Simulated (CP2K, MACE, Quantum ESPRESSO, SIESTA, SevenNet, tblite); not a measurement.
**Bulk modulus of I4/m (COD entry) Ti5Te4, size series (36 atoms) across programs**

How stiff is I4/m (COD entry) Ti5Te4, size series (36 atoms) under an even change of volume, and do other programs and learned potentials give the same pressure and slope as plane waves?

The results are calculated values.

## Step 1: The cell

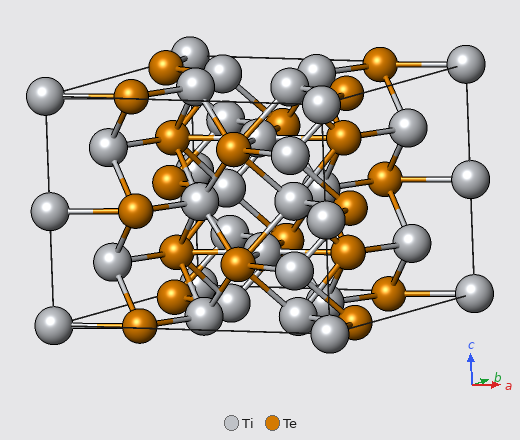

The cell (titanium light grey, tellurium orange). Some periodic images of atoms are drawn too.

The cell holds 36 atoms (20 Ti and 16 Te), with edges of 10.16, 10.16 and 7.54 Å. Recipe: I4/m (COD entry) Ti5Te4 (cell 10.16, 10.16, 3.772, 90, 90, 90), 1 x 1 x 2 conventional cells; every coordinate displaced by a Gaussian of 0.05 Å. Then the atoms were relaxed with SevenNet 0 in the fixed cell.

## Step 2: The reference input

Quantum ESPRESSO 7.5: Kohn-Sham DFT, PBE, SSSP efficiency 1.3.0 pseudopotentials, plane waves. Its input, pw.in, for the unchanged cell:

```
&control
  calculation = 'scf'
  pseudo_dir = './pseudo'
  outdir = './tmp'
  disk_io = 'none'
  tprnfor = .true.
  tstress = .true.
/
&system
  ibrav = 0
  nat = 36
  ntyp = 2
  ecutwfc = 60
  ecutrho = 480
  nosym = .true.
  occupations = 'smearing'
  smearing = 'fd'
  degauss = 0.003675
/
&electrons
  conv_thr = 1.8e-07
  electron_maxstep = 100
  mixing_beta = 0.2
  mixing_mode = 'local-TF'
  diagonalization = 'david'
/
ATOMIC_SPECIES
Ti 47.867 Ti.upf
Te 127.600 Te.upf
CELL_PARAMETERS angstrom
10.16400 0.00000 0.00000
0.00000 10.16400 0.00000
0.00000 0.00000 7.54400
ATOMIC_POSITIONS crystal
Ti 0.00040 0.99932 0.99932
Ti 0.50100 0.49993 0.25275
Ti 0.31668 0.62116 0.99925
Ti 0.68731 0.37779 0.99807
[... 30 atom lines left out ...]
Te 0.78042 0.55881 0.74865
Te 0.22181 0.44098 0.74914
K_POINTS gamma
```

```console
$ OMP_NUM_THREADS=1 mpirun -np 2 pw.x -in pw.in > output.txt
```

Elapsed: 3.3 min, on 2 MPI ranks of AMD EPYC 9R14 (Zen 4), shared host; peak memory 2.2 GiB; 6.7 min of CPU time.

It converged with an r.m.s. force component of 0.040 eV/Å and a pressure of 1.1 GPa.

## Step 3: The levels

Every level solves the same cells as single points. CPU time is summed over a level's finished runs, on a host shared with the other runs, so it is rough; the force column is the median over cells of the r.m.s. difference of force components from the reference.

| level | basis or training data | k-points | runs finished | CPU time | peak memory (GiB) | force difference (meV/Å) |
| --- | --- | --- | --- | --- | --- | --- |
| QE, PBE | plane waves, SSSP efficiency, 60/480 Ry | Γ | 3 of 3 | 20 min | 2.3 | reference |
| CP2K double zeta, PBE | DZVP-UZH, GTH-PBE potentials, 800 Ry | Γ | 3 of 3 | - | - | 46 |
| SIESTA DZP, PBE | DZP orbitals, shift 0.01 Ry, mesh 500 Ry | Γ | 3 of 3 | - | - | 98 |
| MACE MP-0b2 small | trained on PBE(+U) plane-wave data | - | 3 of 3 | - | - | 47 |
| SevenNet 0 | trained on PBE(+U) plane-wave data | - | 3 of 3 | - | - | 49 |

Runs without a converged result: tblite GFN1-xTB, 3 single points (not converged). A level enters a table below only where it finished every cell that the table needs.

The reference's own r.m.s. force component runs from 40 to 66 meV/Å over these cells. SevenNet 0 relaxed the atoms, so in the cells that it relaxed its own forces are small, and its entry isn't an independent test there.

## Step 4: Pressure against volume

The cell is scaled evenly, and at each volume SevenNet 0 relaxes the atoms again before the single points. The unchanged volume is 21.649 Å³ an atom. Pressures in GPa:

| level | -3 % | 0 | +3 % |
| --- | --- | --- | --- |
| QE, PBE | 3.21 | 1.13 | -0.80 |
| CP2K double zeta, PBE | 3.60 | 1.38 | -0.63 |
| SIESTA DZP, PBE | 2.76 | 0.73 | -1.17 |
| MACE MP-0b2 small | 1.89 | 0.50 | -0.80 |
| SevenNet 0 | 2.06 | 0.37 | -1.30 |

Energy less that of the unchanged cell at the same level, in meV an atom:

| level | -3 % | +3 % |
| --- | --- | --- |
| QE, PBE | 9.07 | 0.38 |
| CP2K double zeta, PBE | 12.89 | -1.80 |
| SIESTA DZP, PBE | 3.52 | 4.89 |
| MACE MP-0b2 small | 4.72 | 0.90 |
| SevenNet 0 | 4.83 | 1.91 |

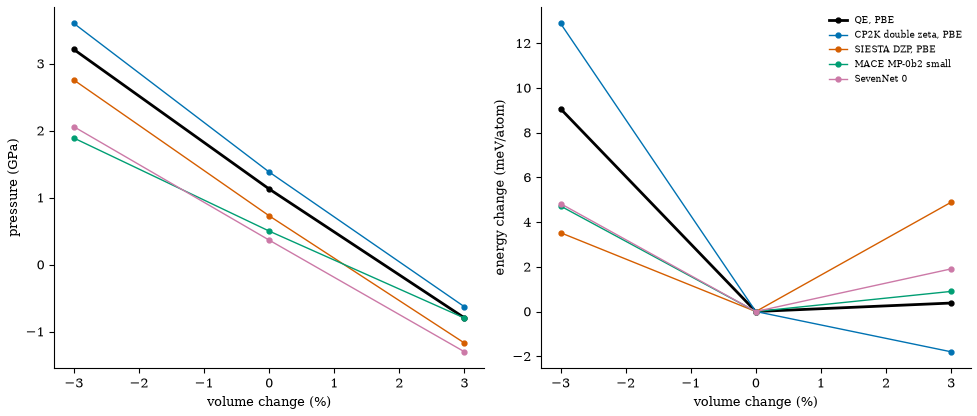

Pressure and energy against volume, by level.

## Step 5: Moduli

From the three volumes nearest the unchanged one: B from the slope of pressure against ln V and from the curvature of the energy, the pressure that the slope of the energy implies, and the volume change at which the printed pressure crosses zero (a dash if it doesn't within the range).

| level | B from pressures (GPa) | B from energies (GPa) | printed pressure (GPa) | pressure from energies (GPa) | zero pressure at (%) |
| --- | --- | --- | --- | --- | --- |
| QE, PBE | 66.8 | 77.7 | 1.13 | 1.07 | +1.7 |
| CP2K double zeta, PBE | 70.5 | 91.2 | 1.38 | 1.81 | +2.1 |
| SIESTA DZP, PBE | 65.4 | 69.2 | 0.73 | -0.17 | +1.1 |
| MACE MP-0b2 small | 44.8 | 46.2 | 0.50 | 0.47 | +1.1 |
| SevenNet 0 | 56.0 | 55.4 | 0.37 | 0.36 | +0.7 |

As a check by hand on the reference: from -3 to +3 % the pressure falls by 4.01 GPa while ln V grows by 0.0600, a ratio of 66.8 GPa.

## Step 6: What came out

The plane-wave reference (PBE) gives a bulk modulus of 66.8 GPa from its pressures, at a volume where its pressure is 1.13 GPa; that pressure crosses zero at +1.7 %. Other programs at PBE: CP2K double zeta, PBE 70.5 GPa (+6 %) and SIESTA DZP, PBE 65.4 GPa (-2 %); their pressures lie -0.40 to +0.25 GPa from the reference's. Learned potentials: MACE MP-0b2 small 44.8 GPa (-33 %) and SevenNet 0 56.0 GPa (-16 %); their pressures lie -0.76 to -0.63 GPa from the reference's.

Moduli from the energies run from 46 to 91 GPa and part from those from pressures by as much as +29 % (CP2K double zeta, PBE); they rest on small differences of energy, and for levels other than SevenNet 0 they hold the work of leftover forces.

**Limits.** The atoms follow SevenNet 0, not each level's own minimum, so these moduli only approach relaxed ones and hang on that choice. Three points at finite strain give rough moduli, at the given volume rather than at zero pressure. Pressures at a fixed plane-wave cutoff or in a small atom-centred basis hold some basis error. The reference has no spin polarisation, so moments on Ti can't form in it, and no Hubbard term. The reference samples only Γ, in a cell whose shortest periodic width is 8 Å. Spin–orbit coupling is left out, which matters for the levels of the heavy elements. The reference isn't exact: its cutoffs and mesh weren't converged further here. SIESTA's automatically made basis is far from complete, and its potentials were converted by us (checked for H, C, O, Si, Ge and Ca alone). The learned potentials mimic data converged in k, so the sampling error of the reference's coarse mesh counts against them here, while programs on the same mesh share it. CP2K warns in some runs that its smearing reaches the highest orbitals computed, so too few empty orbitals were added. Where levels are smeared, the DFT runs use Fermi–Dirac occupations at 580 K (0.05 eV), and energies are free energies.

[Logs are printed without paths, hosts, clocks, repeated set-up lines and the standing remarks that a program may print on its own settings, such as how far it seeks lower states.]

[Hosts, paths, dates, database ids (printed as entryN), source tags and the programs' standing remarks are cut or masked in the printed files.]
